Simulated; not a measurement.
# MgB2 (P6/mmm): phonon-mediated transition temperature

Aim: the phonon-mediated transition temperature of MgB2 (P6/mmm) at ambient pressure, over a range of μ*. The cell shown first is a relaxed one, from steps not shown here.

Calculated with an electronic-structure code; DFT PBE, scalar-relativistic, plane waves, PseudoDojo norm-conserving pseudopotentials, in the first sound run; inputs show where later runs differ.

**Measured values to reproduce.**

“Heat Capacity of MgB2: Evidence for Moderately Strong Coupling Behavior” (2001, arxiv:cond-mat/0102432) reports for MgB2, by relaxation calorimetry (polycrystalline pellet sintered at 850 C in Ta tube under Ar): superconducting transition temperature (Tc from fit of heat capacity anomaly, sample 2) 37.84 ± 0.05 K.

## Step 1: The cell after earlier relaxation steps

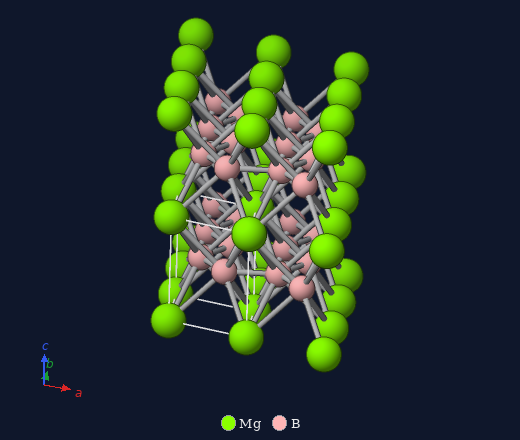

The cell as given, slightly off an axis (magnesium green, boron pink). 2×3×2 cells are drawn. Some periodic images of atoms are drawn too.

## Step 2: Coupling and resistivity: PseudoDojo files

The run that gives the couplings also evaluates McMillan's and Allen and Dynes's formulas and, where asked, the Eliashberg equations, over a range of μ*.

Input file input.yaml:

```yaml
crystal:
  lattice:
    - [3.0776282112, 0.0, 0.0]
    - [-1.5388141056, 2.6653042143, 0.0]
    - [0.0, 0.0, 3.5169786476]
  atoms:
    - { symbol: Mg, position: [0.0, 0.0, 0.0] }
    - { symbol: B, position: [0.3333333333, 0.6666666667, 0.5] }
    - { symbol: B, position: [0.6666666667, 0.3333333333, 0.5] }
kpoints:
  mp_grid: { grid: [9, 9, 6] }
hamiltonian:
  xc: pbe
  pseudopotentials: { kind: nc, accuracy: standard }
scf:
  occupations: { method: methfessel_paxton, width: 0.2 }
output:
  eigenvalues: true
phonons:
  method: dfpt
  qmesh: [3, 3, 2]
  temperatures: { t_max: 1000, t_step: 50 }
  qpath:
    path:
      - [[0.0, 0.0, 0.0], [0.5, 0.0, 0.0], [0.33333333, 0.33333333, 0.0], [0.0, 0.0, 0.0], [0.0, 0.0, 0.5], [0.5, 0.0, 0.5], [0.33333333, 0.33333333, 0.5], [0.0, 0.0, 0.5]]
      - [[0.5, 0.0, 0.5], [0.5, 0.0, 0.0]]
      - [[0.33333333, 0.33333333, 0.5], [0.33333333, 0.33333333, 0.0]]
    npoints: 10
  electrical_resistivity:
    mesh: [12, 12, 12]
    temperatures: [20.0, 50.0, 80.0, 100.0, 150.0, 200.0, 273.0, 300.0, 400.0, 500.0, 600.0, 800.0]
  superconductivity: { mesh: [12, 12, 12], eliashberg_equations: false }
```

On the command line:

```bash
> dft run input.yaml --threads 4 --pin off --max-ram 16384MiB --backend cpu --events-out ev --progress --plain --runs-dir out
```

Numbers of over 12 decimals in the logs are rounded to 6 here.

Output:

```text
Warning: phonons: the dynamical matrix that this run interpolates holds no multipole term above the dipole-dipole one, and a site of this crystal is no centre of inversion, so its interpolated transverse optical and acoustic branches and sound speeds can stay off near Gamma, and the density of states and the thermodynamics with them. What a run solves at a wave vector of phonons.qpoints, Gamma apart, where the deck admits one, is free of this, and under fd what a larger phonons.supercell samples
Engine: dft, aarch64-unknown-linux-gnu
Pseudopotentials: kind: nc
Pseudopotential: Mg, nc, valence charge 10, recommended cutoff 1142.878222 eV (normal), Mg.nc.paw (PseudoDojo's, or run here from an input of PseudoDojo's; its table is named by hamiltonian.pseudopotentials.accuracy)
Pseudopotential: B, nc, valence charge 3, recommended cutoff 1034.032677 eV (normal), B.nc.paw (PseudoDojo's, or run here from an input of PseudoDojo's; its table is named by hamiltonian.pseudopotentials.accuracy)
Functional definition: PBE
  parameter kappa = 0.804
  parameter beta = 0.066725
  exchange = pbe_x(kappa = kappa, mu = beta*pi^2/3)
  correlation = pbe_c(beta = beta)
Crystal: 3 atoms, lattice volume = 28.849 Å³
Basis set: ecut = 1142.878222 eV, 2545 PW (Γ), exchange–correlation on 72×72×80 points (8 copies of the dense FFT grid, shifted against one another)
Bands: 12, of which v1, the nominal top of the filled ones, is band 8 counted from 1 (7 counted from 0)
Symmetry: 24 space group operations
k-points: 48 of 486
Non-local potential: Mg, projectors of the file, l = 0: 2, l = 1: 2
Non-local potential: B, projectors of the file, l = 0: 2, l = 1: 2
Initial density: superposition of atomic densities (chi_scale 0.1, normalization cell, long waves kept (reshape's long-wave potential 0.00 eV rms))
Initial wavefunctions: pseudopotential atomic-orbital guess
Functional: x = pbe(κ = 0.804, μ = 0.219515), c = pbe(β = 0.066725)
SCF iter   1: F=—  HF=-1777.773079 eV  |F-HF|=—  |Δ(HF+E_count)|=         —  Δρ=8.02e-2  dr2=3.02e0  ethr=3.10e-3  ⟨swp⟩=5.8  Hψ=3434  notcnv=0
preconditioner: auto → none  [metal: Δε(μ)=0.094 eV  Ē_g=11.722 eV  σ=0.200 eV  W_gap=0.38  n_scr=8 (ndim 8)  ℏωp=19.6 eV  f_vac=0.000  D(μ)=0.20/eV (n_scr^D=0)  sad-step TF]
SCF iter   2: F=—  HF=-1777.097243 eV  |F-HF|=—  |Δ(HF+E_count)|=   6.76e-1  S|Δr|=    0.00e0  Δρ=4.76e-2  dr2=1.19e0  ethr=3.10e-3  ⟨swp⟩=2.4  Hψ=1194  notcnv=0  defer=1
SCF iter   3: F=—  HF=-1776.698984 eV  |F-HF|=—  |Δ(HF+E_count)|=   3.98e-1  S|Δr|=    0.00e0  Δρ=1.10e-2  dr2=4.19e-2  ethr=3.10e-3  ⟨swp⟩=3.2  Hψ=1131  notcnv=0  defer=1
SCF iter   4: F=—  HF=-1776.686054 eV  |F-HF|=—  |Δ(HF+E_count)|=   1.29e-2  S|Δr|=    0.00e0  Δρ=1.09e-3  dr2=3.03e-4  ethr=2.62e-4  ⟨swp⟩=1.5  Hψ=965  notcnv=0  defer=1
SCF iter   5: F=—  HF=-1776.686100 eV  |F-HF|=—  |Δ(HF+E_count)|=   4.58e-5  S|Δr|=    0.00e0  Δρ=3.54e-4  dr2=5.60e-5  ethr=1.89e-6  ⟨swp⟩=2.0  Hψ=716  notcnv=0  defer=1
SCF iter   6: F=—  HF=-1776.686084 eV  |F-HF|=—  |Δ(HF+E_count)|=   1.54e-5  S|Δr|=    0.00e0  Δρ=2.16e-5  dr2=1.14e-7  ethr=3.50e-7  ⟨swp⟩=2.0  Hψ=709  notcnv=0  defer=1
SCF iter   7: F=—  HF=-1776.686083 eV  |F-HF|=—  |Δ(HF+E_count)|=   1.60e-6  S|Δr|=    0.00e0  Δρ=3.15e-6  dr2=1.32e-9  ethr=7.15e-10  ⟨swp⟩=2.8  Hψ=992  notcnv=0  defer=1
SCF iter   8: F=—  HF=-1776.686083 eV  |F-HF|=—  |Δ(HF+E_count)|=  1.36e-11  S|Δr|=    0.00e0  Δρ=3.95e-7  dr2=1.91e-11  ethr=8.25e-12  ⟨swp⟩=2.7  Hψ=944  notcnv=0  defer=1
SCF iter   9: F=-1776.686083 eV  HF=-1776.686083 eV  |F-HF|=4.55e-13  |Δ(HF+E_count)|=  8.19e-12  S|Δr|=    0.00e0  Δρ=4.06e-8  dr2=2.76e-13  ethr=1.00e-12  ⟨swp⟩=6.4  Hψ=2793  notcnv=0
SCF 1 converged in 9 iterations: F = -1776.686083 eV  dr2 = 2.76e-13
Initial density: read from a saved state, or passed on in memory by an earlier SCF of this step, an earlier step, the calling program or the single point that the run made first
iter 1 solved again at ethr=9.39e-8 eV; its pass at ethr=3.10e-3 eV (dr2=1.50e-5 eV) is discarded
[...]
eigensolver tolerance schedule: the retry pair's looser diagonalisation over-reported the residual by 221745.03 of it (diagonalisation noise at an unbounded share of the residual, at the tolerance the schedule requests for it); recorded, not acted on — ethr = c·dr2/N_el stays at c = 1.0e-1
preconditioner: auto → none  [metal: Δε(μ)=0.058 eV  Ē_g=11.214 eV  σ=0.200 eV  W_gap=0.24  n_scr=8 (ndim 8)  ℏωp=19.6 eV  f_vac=0.000  D(μ)=0.95/eV (n_scr^D=8)]
[...]
SCF iter   4: F=-1776.686083 eV  HF=-1776.686083 eV  |F-HF|=2.27e-13  |Δ(HF+E_count)|=  6.82e-13  S|Δr|=    0.00e0  Δρ=1.95e-7  dr2=5.25e-12  ethr=1.00e-12  ⟨swp⟩=3.3  Hψ=1523  notcnv=0
SCF 2 converged in 4 iterations: F = -1776.686083 eV  dr2 = 5.25e-12
phonons: the bands overlap, so this run is a metal and interpolates without the dipole-dipole term. If the crystal is really an insulator or semiconductor, its LO-TO splitting is missing
NSCF: frozen V_eff on 48 k-points
NSCF: frozen V_eff on 100 k-points
DFPT response loops at q = (0, 0, 0) (fractional): preconditioner auto → Kerker (q_TF=auto, 2.473 Å⁻¹) (partly filled bands, converged f_vac=0.000); β = 1.00, the filter's whole step (`scf.mixing.beta` (0.50) is not read by the response loops under this deck's `scf.mixing.preconditioner`; to damp them name `kerker` or `kerker_dos`, under which they read `scf.mixing.beta`, and type it under 1.00, their step now; both keys bind the ground state too); Broyden in place of MSR1
NSCF: frozen V_eff on 200 k-points
DFPT response loops at q = (0, 0, -0.5) (fractional): mixed as the last ones told, above
NSCF: frozen V_eff on 360 k-points
DFPT response loops at q = (0, 0.333333, 0) (fractional): mixed as the last ones told, above
NSCF: frozen V_eff on 360 k-points
DFPT response loops at q = (0, 0.333333, -0.5) (fractional): mixed as the last ones told, above
NSCF: frozen V_eff on 360 k-points
DFPT response loops at q = (0.333333, 0.333333, 0) (fractional): mixed as the last ones told, above
NSCF: frozen V_eff on 360 k-points
DFPT response loops at q = (0.333333, 0.333333, -0.5) (fractional): mixed as the last ones told, above
SCF iter   1: F=—  HF=-1777.773079 eV  |F-HF|=—  |Δ(HF+E_count)|=         —  Δρ=8.02e-2  dr2=3.02e0  ethr=3.10e-3  ⟨swp⟩=5.8  Hψ=3434  notcnv=0
SCF iter   2: F=—  HF=-1777.097243 eV  |F-HF|=—  |Δ(HF+E_count)|=   6.76e-1  S|Δr|=    0.00e0  Δρ=4.76e-2  dr2=1.19e0  ethr=3.10e-3  ⟨swp⟩=2.4  Hψ=1194  notcnv=0  defer=1
[...]
500.00      1.7314e1              no      1.7975e1      1.7975e1      1.5993e1        1.9847e1          1.7501e1
    600.00      2.2021e1              no      2.2867e1      2.2867e1      2.0330e1        2.4997e1          2.2189e1
    800.00      3.1071e1              no      3.2259e1      3.2259e1      2.8695e1        3.4978e1          3.1236e1
  mean free path at 20 K (of a tensor a third of its trace): 3383616 nm by what each carries, 1449351 by the Fermi surface alone
  Hall coefficient in a weak field at 20 K (a third of the trace): -2.659e-10 m³/C (how far it moves between the two finest meshes is not known); by each state's relaxation time: -2.504e-10 m³/C; by a constant relaxation time: 1.535e-11 m³/C
  mean free path at 50 K (of a tensor a third of its trace): 8912 nm by what each carries, 5875 by the Fermi surface alone
  Hall coefficient in a weak field at 50 K (a third of the trace): -9.048e-11 m³/C (how far it moves between the two finest meshes is not known); by each state's relaxation time: -9.825e-11 m³/C; by a constant relaxation time: 1.570e-11 m³/C
  mean free path at 80 K (of a tensor a third of its trace): 905 nm by what each carries, 648 by the Fermi surface alone
  Hall coefficient in a weak field at 80 K (a third of the trace): -3.509e-11 m³/C (how far it moves between the two finest meshes is not known); by each state's relaxation time: -2.529e-11 m³/C; by a constant relaxation time: 1.560e-11 m³/C
  mean free path at 100 K (of a tensor a third of its trace): 361 nm by what each carries, 266 by the Fermi surface alone
  Hall coefficient in a weak field at 100 K (a third of the trace): -1.954e-11 m³/C (how far it moves between the two finest meshes is not known); by each state's relaxation time: -7.621e-12 m³/C; by a constant relaxation time: 1.549e-11 m³/C
  mean free path at 150 K (of a tensor a third of its trace): 88.7 nm by what each carries, 67.7 by the Fermi surface alone
  Hall coefficient in a weak field at 150 K (a third of the trace): -3.642e-12 m³/C (how far it moves between the two finest meshes is not known); by each state's relaxation time: 7.876e-12 m³/C; by a constant relaxation time: 1.529e-11 m³/C
  mean free path at 200 K (of a tensor a third of its trace): 39.4 nm by what each carries, 30.6 by the Fermi surface alone
  Hall coefficient in a weak field at 200 K (a third of the trace): 4.574e-13 m³/C (how far it moves between the two finest meshes is not known); by each state's relaxation time: 1.050e-11 m³/C; by a constant relaxation time: 1.519e-11 m³/C
  mean free path at 273 K (of a tensor a third of its trace): 18.9 nm by what each carries, 15.0 by the Fermi surface alone
  Hall coefficient in a weak field at 273 K (a third of the trace): 9.364e-13 m³/C (how far it moves between the two finest meshes is not known); by each state's relaxation time: 9.495e-12 m³/C; by a constant relaxation time: 1.513e-11 m³/C
  mean free path at 300 K (of a tensor a third of its trace): 15.5 nm by what each carries, 12.5 by the Fermi surface alone
  Hall coefficient in a weak field at 300 K (a third of the trace): 6.437e-13 m³/C (how far it moves between the two finest meshes is not known); by each state's relaxation time: 8.875e-12 m³/C; by a constant relaxation time: 1.511e-11 m³/C
  mean free path at 400 K (of a tensor a third of its trace): 9.18 nm by what each carries, 7.57 by the Fermi surface alone
  Hall coefficient in a weak field at 400 K (a third of the trace): -5.982e-13 m³/C (how far it moves between the two finest meshes is not known); by each state's relaxation time: 6.949e-12 m³/C; by a constant relaxation time: 1.502e-11 m³/C
  mean free path at 500 K (of a tensor a third of its trace): 6.52 nm by what each carries, 5.45 by the Fermi surface alone
  Hall coefficient in a weak field at 500 K (a third of the trace): -1.469e-12 m³/C (how far it moves between the two finest meshes is not known); by each state's relaxation time: 5.721e-12 m³/C; by a constant relaxation time: 1.488e-11 m³/C
  mean free path at 600 K (of a tensor a third of its trace): 5.09 nm by what each carries, 4.29 by the Fermi surface alone
  Hall coefficient in a weak field at 600 K (a third of the trace): -2.082e-12 m³/C (how far it moves between the two finest meshes is not known); by each state's relaxation time: 4.851e-12 m³/C; by a constant relaxation time: 1.467e-11 m³/C
  mean free path at 800 K (of a tensor a third of its trace): 3.59 nm by what each carries, 3.04 by the Fermi surface alone
  Hall coefficient in a weak field at 800 K (a third of the trace): -3.082e-12 m³/C (how far it moves between the two finest meshes is not known); by each state's relaxation time: 3.446e-12 m³/C; by a constant relaxation time: 1.411e-11 m³/C
  the resistivity times a path that all electrons share, by the Fermi surface of the deck's mesh alone (a third of the trace): 9.350e-16 Ω·m²
  not converged in the mesh (λ; λ_tr; the resistivity at 20 K by 84.37 %; the resistivity at 50 K by 31.88 %; the resistivity at 80 K by 38.18 %; the resistivity at 100 K by 36.68 %; the resistivity at 150 K by 24.82 %; the resistivity at 200 K by 22.34 %; the resistivity at 273 K by 22.72 %; the resistivity at 300 K by 22.72 %; the resistivity at 400 K by 22.51 %; the resistivity at 500 K by 22.22 %; the resistivity [...]
  vibrations of 18 cells: unjudged by the run; compare a larger repeat
  the changes of the potential over all sites missed a rigid shift's by 0.00 % (the site terms' by 0.00 %)
  between the force constants' wavevectors the phonons are obtained by Fourier interpolation alone: along a vector of fewer than three repeats the shortest translation of the supercell is 7.034 Å, and under 7.500 Å the phonon self-energy is left out by default: enlarge phonons.supercell (under dfpt, phonons.qmesh)
--- Superconductivity: potentials and phonons of a 3×3×2 supercell ---
  pairing by harmonic phonons, in the closed forms alone; spin fluctuations are left out, and so is spin–orbit coupling
           mesh         λ    ħω_log (meV)  μ* declared at (meV)
       12×12×12    0.8484          47.847               54.782
          6×6×6    0.5955          49.849               58.466
          3×3×3    0.3453          45.294               56.826
  λ by the species' shares of the modes' patterns: Mg 0.1194, B 0.7290
  transition temperature on the deck's mesh (K), isotropic and anisotropic, restricted to the Fermi surface (FSR) and over the full bandwidth (FBW), and the last with the density of states resolved in a narrower window:
        μ*   McMillan   Allen–Dynes      iso. FSR      iso. FBW    aniso. FSR    aniso. FBW  narrow window
      0.08     32.798        34.561             -             -             -             -              -
      0.10     29.203        30.630             -             -             -             -              -
      0.12     25.726        26.876             -             -             -             -              -
      0.13     24.039        25.069             -             -             -             -              -
      0.14     22.389        23.310             -             -             -             -              -
      0.16     19.213        19.943             -             -             -             -              -
      0.20     13.438        13.879             -             -             -             -              -
  not judged without the Eliashberg equations: between neighbouring meshes, the two finest first, λ moves by 29.81 % and 42.02 %
  vibrations of 18 cells: unjudged by the run; compare a larger repeat
  the changes of the potential over all sites missed a rigid shift's by 0.00 % (the site terms' by 0.00 %)
  between the force constants' wavevectors the phonons are obtained by Fourier interpolation alone: along a vector of fewer than three repeats the shortest translation of the supercell is 7.034 Å, and under 7.500 Å the phonon self-energy is left out by default: enlarge phonons.supercell (under dfpt, phonons.qmesh)
[key lines of the parts left out:]
SCF converged after 9 iterations
Free energy (F): -1776.686083 eV
Fermi energy:    9.171996 eV
```

The job ended after 1.9 min (4 threads of Arm Neoverse V2, shared host; peak memory 1 GiB; 7.2 min of CPU time).

In the SCF lines HF is the Harris–Foulkes energy and dr2 the Hartree energy of the density residual, in eV; the loop may stop once dr2 is under the threshold and the program's other checks hold. Hψ counts applications of the Hamiltonian.

Numbers from this step:

* volume per atom: 9.616 Å³
* metallic on mesh: yes
* gap on the k-mesh: 0 eV
* zero point energy: 0.2604 eV/cell
* share of imaginary modes in the plain interpolation between solved wavevectors: 0
* highest frequency, solved or plainly interpolated: 806.7 cm⁻¹
* Debye temperature (second moment): 937 K
* resistivity at 300 K: 7.557 μΩ cm, mean of the axes
* coupling constant λ: 0.8484
* density of states at the Fermi level: 0.3433 states/eV a spin and cell
* log mean phonon energy ħω_log: 47.85 meV
* transport coupling constant λ_tr: 0.6487, 0.6487, 0.4589 (xx, yy, zz)
* Drude plasma energy: 7.215, 7.215, 6.845 eV (xx, yy, zz)
* resistivity times mean free path: 8.592, 8.592, 10.87 × 10⁻¹⁶ Ω m² (xx, yy, zz)
* second-moment phonon energy ħω₂: 54.78 meV

Transition temperatures:

```
  μ*  McMillan Tc (K)  Allen–Dynes Tc (K)
0.08             32.8                34.6
 0.1             29.2                30.6
0.12             25.7                26.9
0.13               24                25.1
0.14             22.4                23.3
0.16             19.2                19.9
 0.2             13.4                13.9
```

(Continued in part 2 of 3.)

[Logs are printed without paths, hosts, clocks, repeated set-up lines and the standing remarks that a program may print on its own settings, such as how far it seeks lower states.]

[Hosts, paths, dates, database ids (printed as entryN), source tags and the programs' standing remarks are cut or masked in the printed files.]
